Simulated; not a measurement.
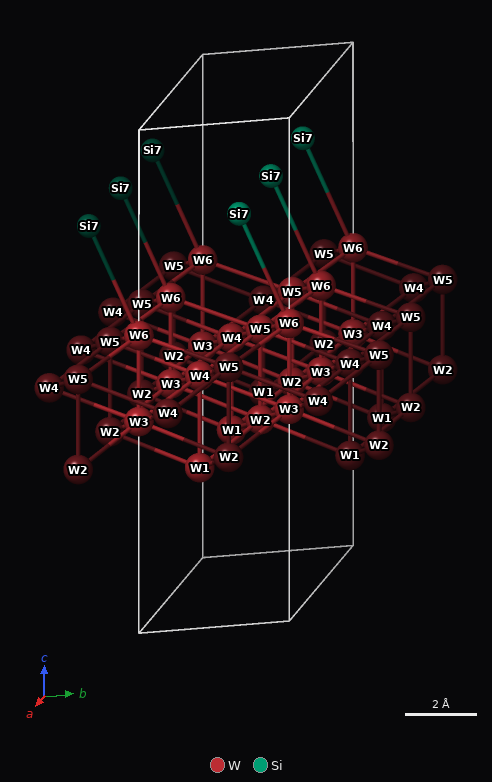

*The structure as given in the input (ball-and-stick view of the 2 × 1 repeat of the cell, with the vacuum cut short, seen slightly off an axis; neighbours outside the cell are drawn fainter; atoms are numbered from 1 in the order of the input). An atom can appear more than once, as a periodic image.*

**Run report: W$_{6}$Si, single-point calculation (part 1 of 2)**

System: W$_{6}$Si (slab, 7 atoms in the cell).
Method: DFT PBE+D3(BJ), scalar-relativistic, plane waves, PAW, PAW set soft_1, no spin polarisation.

The structure derives from an entry of the Crystallography Open Database. Figures and captions count atoms from 1; the log counts them from 0 in places.

**Input**
```yaml
crystal:
  lattice:
    - [4.4682526257, 0.0, 0.0]
    - [-2.2341263128, 3.8696202844, 0.0]
    - [0.0, 0.0, 21.6259061357]
  atoms:
    - { symbol: W, position: [0.6666666667, 0.3333333333, 0.1849633479] }
    - { symbol: W, position: [0.3333333333, 0.6666666667, 0.2271386095] }
    - { symbol: W, position: [0.0, 0.0, 0.269313871] }
    - { symbol: W, position: [0.6666666667, 0.3333333333, 0.3085097946] }
    - { symbol: W, position: [0.3333333333, 0.6666666667, 0.3483008428] }
    - { symbol: W, position: [0.0, 0.0, 0.3849968683] }
    - { symbol: Si, position: [0.0, 0.6666666667, 0.5375916303] }
basis:
  ecutwfc: 420
kpoints:
  mp_grid: { grid: [6, 6, 1] }
hamiltonian:
  xc: pbe
  pseudopotentials: { kind: paw, paw: { folder: soft_1 } }
  dispersion: d3bj
scf:
  occupations: { method: gaussian, width: 0.1 }
output:
  forces: true
  eigenvalues: true
  write_density: true
  write_potential: true
  elf: true
  volumetric_format: npy
efield:
  axis: 3
  dipole_correction: true
  ramp_width: 0.04
```

Command:
```bash
dft run input.yaml --threads 1 --pin off --max-ram 3072MiB --backend cpu --events-out ev --progress --plain --runs-dir out
```

**Output**
```
Engine: dft, x86_64-unknown-linux-gnu
Pseudopotentials: kind: paw
Pseudopotential: W, paw, valence charge 14, recommended cutoff 420 eV (normal), [file]
Pseudopotential: Si, paw, valence charge 4, recommended cutoff 420 eV (normal), [file]
Functional definition: PBE
  parameter kappa = 0.804
  parameter beta = 0.06672455060314922
  exchange = pbe_x(kappa = kappa, mu = beta*pi^2/3)
  correlation = pbe_c(beta = beta)
Crystal: 7 atoms, lattice volume = 373.921 Å³
Basis set: ecut = 420 eV, 7315 PW (Γ), exchange–correlation on 60×60×300 points (8 copies of the dense FFT grid, shifted against one another)
Bands: 53, of which v1, the nominal top of the filled ones, is band 44 counted from 1 (43 counted from 0)
Symmetry: 1 space group operations
Space group: P1 (ITA 1), of the structure as read, at distance tolerance 7.2e-5 Å
k-points: 20 of 36 (time reversal used)
Non-local potential: W, projectors of the file, l = 0: 3, l = 1: 2, l = 2: 2, l = 3: 1
Non-local potential: Si, projectors of the file, l = 0: 2, l = 1: 2, l = 2: 1
PAW form: soft (Blöchl's): semilocal exchange-correlation on the pseudo side does not see the compensation charge
PAW one-centre angular grid: W, 590 points (default); XC on 64 Gauss nodes
PAW one-centre angular grid: Si, 110 points (default); XC on 64 Gauss nodes
Initial density: superposition of atomic densities (neutral atoms: chi_scale 0, normalization atom)
Initial wavefunctions: pseudopotential atomic-orbital guess
Functional: x = pbe(κ = 0.804, μ = 0.2195149727645171), c = pbe(β = 0.06672455060314922)
SCF iter   1: F=—  HF=-62950.076556 eV  |F-HF|=—  |Δ(HF+E_count)|=         —  Δρ=4.37e-2  dr2=1.04e2  ethr=3.10e-3  p=0.000 e·Å  D=2.10e-7 V/Å  ΔV_dip=-0.00 eV  dr2_dipole=1.98e1  V_vac-E_F(+/−)=6.49/6.49 eV  ⟨swp⟩=10.5  Hψ=5288  notcnv=0
efield: sawtooth ramp at fractional position 0.8413 (placed from the atoms, in the widest stretch of the axis that holds none; the zero of the levels goes with the place), width 0.0400; the density the first Hamiltonian is built on has a dipole p = 0.000 e·Å; the dipole correction subtracts the counter field D = 2.10e-7 V/Å, which shifts the + side's vacuum level by -0.00 eV against the − side's; the planar-averaged density in the ramp window peaks in size at 5.7e-7 e/Å³
preconditioner: auto → LDOS  [metal: Δε(μ)=0.017 eV  Ē_g=4.834 eV  σ=0.100 eV  W_gap=0.09  n_scr=68 (ndim 8)  ℏωp=12.1 eV  f_vac=0.501  D(μ)=7.60/eV (n_scr^D=54)  β→1.0]
SCF iter   2: F=—  HF=-63086.295429 eV  |F-HF|=—  |Δ(HF+E_count)|=    1.36e2  Δρ=1.87e-1  dr2=8.41e3  ethr=3.10e-3  p=1.418 e·Å  D=6.86e-1 V/Å  ΔV_dip=-14.84 eV  dr2_dipole=8.05e3  V_vac-E_F(+/−)=-8.57/6.27 eV  ⟨swp⟩=26.6  Hψ=20661  notcnv=0  defer=58  recentre
SCF iter   3: F=—  HF=-62947.690533 eV  |F-HF|=—  |Δ(HF+E_count)|=    1.39e2  Δρ=3.63e-2  dr2=8.29e1  ethr=3.10e-3  p=-0.004 e·Å  D=-2.04e-3 V/Å  ΔV_dip=0.04 eV  dr2_dipole=2.31e1  V_vac-E_F(+/−)=6.28/6.20 eV  ⟨swp⟩=18.3  Hψ=11931  notcnv=0  defer=55
SCF iter   4: F=—  HF=-62945.288038 eV  |F-HF|=—  |Δ(HF+E_count)|=    2.40e0  Δρ=2.89e-2  dr2=4.50e1  ethr=3.10e-3  p=-0.244 e·Å  D=-1.18e-1 V/Å  ΔV_dip=2.56 eV  dr2_dipole=1.13e1  V_vac-E_F(+/−)=8.43/5.89 eV  ⟨swp⟩=7.5  Hψ=2382  notcnv=0  defer=68
SCF iter   5: F=—  HF=-62943.730876 eV  |F-HF|=—  |Δ(HF+E_count)|=    1.56e0  Δρ=2.04e-2  dr2=2.19e1  ethr=3.10e-3  p=-0.439 e·Å  D=-2.13e-1 V/Å  ΔV_dip=4.60 eV  dr2_dipole=9.37e0  V_vac-E_F(+/−)=9.82/5.26 eV  ⟨swp⟩=8.9  Hψ=3952  notcnv=0  defer=51
SCF iter   6: F=—  HF=-62943.163042 eV  |F-HF|=—  |Δ(HF+E_count)|=   5.68e-1  Δρ=9.92e-3  dr2=5.13e0  ethr=3.10e-3  p=-0.375 e·Å  D=-1.82e-1 V/Å  ΔV_dip=3.93 eV  dr2_dipole=1.48e0  V_vac-E_F(+/−)=8.28/4.40 eV  ⟨swp⟩=4.8  Hψ=1593  notcnv=0  defer=42
SCF iter   7: F=—  HF=-62942.916610 eV  |F-HF|=—  |Δ(HF+E_count)|=   2.46e-1  Δρ=2.70e-3  dr2=2.77e-1  ethr=3.10e-3  p=-0.269 e·Å  D=-1.30e-1 V/Å  ΔV_dip=2.81 eV  dr2_dipole=2.96e-1  V_vac-E_F(+/−)=6.83/4.05 eV  ⟨swp⟩=3.2  Hψ=1428  notcnv=0  defer=37
SCF iter   8: F=—  HF=-62942.905452 eV  |F-HF|=—  |Δ(HF+E_count)|=   1.12e-2  Δρ=2.97e-3  dr2=9.64e-1  ethr=3.15e-4  p=-0.223 e·Å  D=-1.08e-1 V/Å  ΔV_dip=2.33 eV  dr2_dipole=7.02e-1  V_vac-E_F(+/−)=6.33/4.02 eV  ⟨swp⟩=4.5  Hψ=1901  notcnv=0  defer=40  recentre
SCF iter   9: F=—  HF=-62942.887352 eV  |F-HF|=—  |Δ(HF+E_count)|=   1.81e-2  Δρ=8.44e-4  dr2=9.74e-2  ethr=3.15e-4  p=-0.231 e·Å  D=-1.12e-1 V/Å  ΔV_dip=2.42 eV  dr2_dipole=8.07e-2  V_vac-E_F(+/−)=6.41/4.02 eV  ⟨swp⟩=1.9  Hψ=1141  notcnv=0  defer=35
SCF iter  10: F=—  HF=-62942.971116 eV  |F-HF|=—  |Δ(HF+E_count)|=   8.38e-2  Δρ=6.69e-3  dr2=4.76e0  ethr=1.11e-4  p=-0.111 e·Å  D=-5.37e-2 V/Å  ΔV_dip=1.16 eV  dr2_dipole=2.68e0  V_vac-E_F(+/−)=5.07/3.92 eV  ⟨swp⟩=3.2  Hψ=1677  notcnv=0  defer=33  recentre
SCF iter  11: F=—  HF=-62942.872435 eV  |F-HF|=—  |Δ(HF+E_count)|=   9.87e-2  Δρ=2.73e-3  dr2=7.58e-1  ethr=1.11e-4  p=-0.075 e·Å  D=-3.64e-2 V/Å  ΔV_dip=0.79 eV  dr2_dipole=4.45e-1  V_vac-E_F(+/−)=4.73/3.94 eV  ⟨swp⟩=2.9  Hψ=1344  notcnv=0  defer=34
SCF iter  12: F=—  HF=-62942.857511 eV  |F-HF|=—  |Δ(HF+E_count)|=   1.49e-2  Δρ=5.91e-4  dr2=4.48e-3  ethr=1.11e-4  p=-0.055 e·Å  D=-2.67e-2 V/Å  ΔV_dip=0.58 eV  dr2_dipole=3.41e-4  V_vac-E_F(+/−)=4.51/3.93 eV  ⟨swp⟩=2.1  Hψ=1152  notcnv=0  defer=33
SCF iter  13: F=—  HF=-62942.858009 eV  |F-HF|=—  |Δ(HF+E_count)|=   4.98e-4  Δρ=1.55e-4  dr2=2.89e-4  ethr=5.09e-6  p=-0.059 e·Å  D=-2.87e-2 V/Å  ΔV_dip=0.62 eV  dr2_dipole=1.19e-4  V_vac-E_F(+/−)=4.54/3.92 eV  ⟨swp⟩=3.0  Hψ=1639  notcnv=0  defer=32
SCF iter  14: F=—  HF=-62942.858162 eV  |F-HF|=—  |Δ(HF+E_count)|=   1.53e-4  Δρ=6.68e-5  dr2=5.47e-5  ethr=3.28e-7  p=-0.056 e·Å  D=-2.73e-2 V/Å  ΔV_dip=0.59 eV  dr2_dipole=3.30e-7  V_vac-E_F(+/−)=4.51/3.92 eV  ⟨swp⟩=2.4  Hψ=1468  notcnv=0  defer=32
SCF iter  15: F=—  HF=-62942.858423 eV  |F-HF|=—  |Δ(HF+E_count)|=   2.61e-4  Δρ=3.16e-5  dr2=9.48e-6  ethr=6.22e-8  p=-0.056 e·Å  D=-2.73e-2 V/Å  ΔV_dip=0.59 eV  dr2_dipole=7.52e-7  V_vac-E_F(+/−)=4.51/3.92 eV  ⟨swp⟩=3.1  Hψ=2020  notcnv=0  defer=32
SCF iter  16: F=—  HF=-62942.858423 eV  |F-HF|=—  |Δ(HF+E_count)|=   1.05e-7  Δρ=8.72e-6  dr2=9.28e-7  ethr=1.08e-8  p=-0.057 e·Å  D=-2.74e-2 V/Å  ΔV_dip=0.59 eV  dr2_dipole=8.69e-8  V_vac-E_F(+/−)=4.51/3.92 eV  ⟨swp⟩=2.3  Hψ=1567  notcnv=0  defer=32
SCF iter  17: F=—  HF=-62942.858424 eV  |F-HF|=—  |Δ(HF+E_count)|=   8.84e-7  Δρ=3.34e-6  dr2=2.06e-7  ethr=1.05e-9  p=-0.057 e·Å  D=-2.74e-2 V/Å  ΔV_dip=0.59 eV  dr2_dipole=8.59e-8  V_vac-E_F(+/−)=4.51/3.92 eV  ⟨swp⟩=2.5  Hψ=1474  notcnv=0  defer=32
SCF iter  18: F=-62942.858424 eV  HF=-62942.858424 eV  |F-HF|=6.50e-9  |Δ(HF+E_count)|=   7.68e-8  Δρ=1.37e-6  dr2=1.62e-8  ethr=1.14e-10  p=-0.057 e·Å  D=-2.74e-2 V/Å  ΔV_dip=0.59 eV  dr2_dipole=3.07e-11  V_vac-E_F(+/−)=4.51/3.92 eV  ⟨swp⟩=38.1  Hψ=13236  notcnv=0
WARN: dispersion: an atom stands within reach of a switch of its C6 between two reference coordination numbers of its element: through that C6 alone, e_disp changes by 0.025 eV or more while the distances to its neighbours run over a stretch of 0.05 Å that contains this geometry (sites counted from 0 in the run's list of atoms or, in a supercell that it derives, in that cell's: here a list of 7) — site 5 (W): coordination number 6.450 (about 6.22 to 6.68 with every neighbour 0.05 Å farther or nearer), switch near 6.422 between the references 10.915 (weight 0.88) and 1.929 (weight 0.12), e_disp changing by some 0.14 eV. This is how the published method behaves, and the energy and the forces stay consistent. Where you compare this geometry's total energy with another's, compare their components.e_disp too, and, where the geometries are yours to choose, keep both on one side of the switch, which a site's coordination number tells: a relaxation that ends in reach of it can search the other side under relax.adjacent_minimum: search, except where no move that the cell, the constraints and the symmetry allow carries the atom there
SCF 1 converged in 18 iterations: F = -62942.858424 eV  dr2 = 1.62e-8
  greatest PAW one-centre occupation: 0.999 electrons in one spin orbital (limit 2), on the W atom at site 1 (counted from 0), in its partial waves of l = 0
```

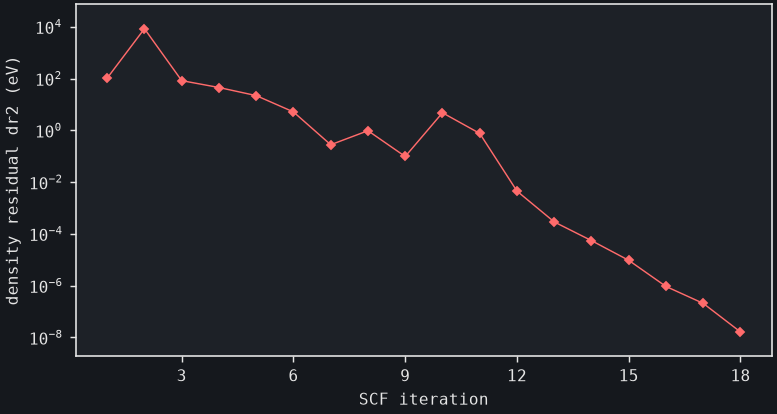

*Convergence of the self-consistent field: density residual dr2 against the SCF iteration.*

The residual falls unevenly and jumps up by a factor of two or more 3 times on the way down.

Timing: the PBE+D3(BJ) single point behind this (7 atoms in its input) needed 30 s of wall time on one thread of AMD EPYC 9R45 (Zen 5), with a peak memory of 0.65 GiB. The host was shared, and the program was a development build.
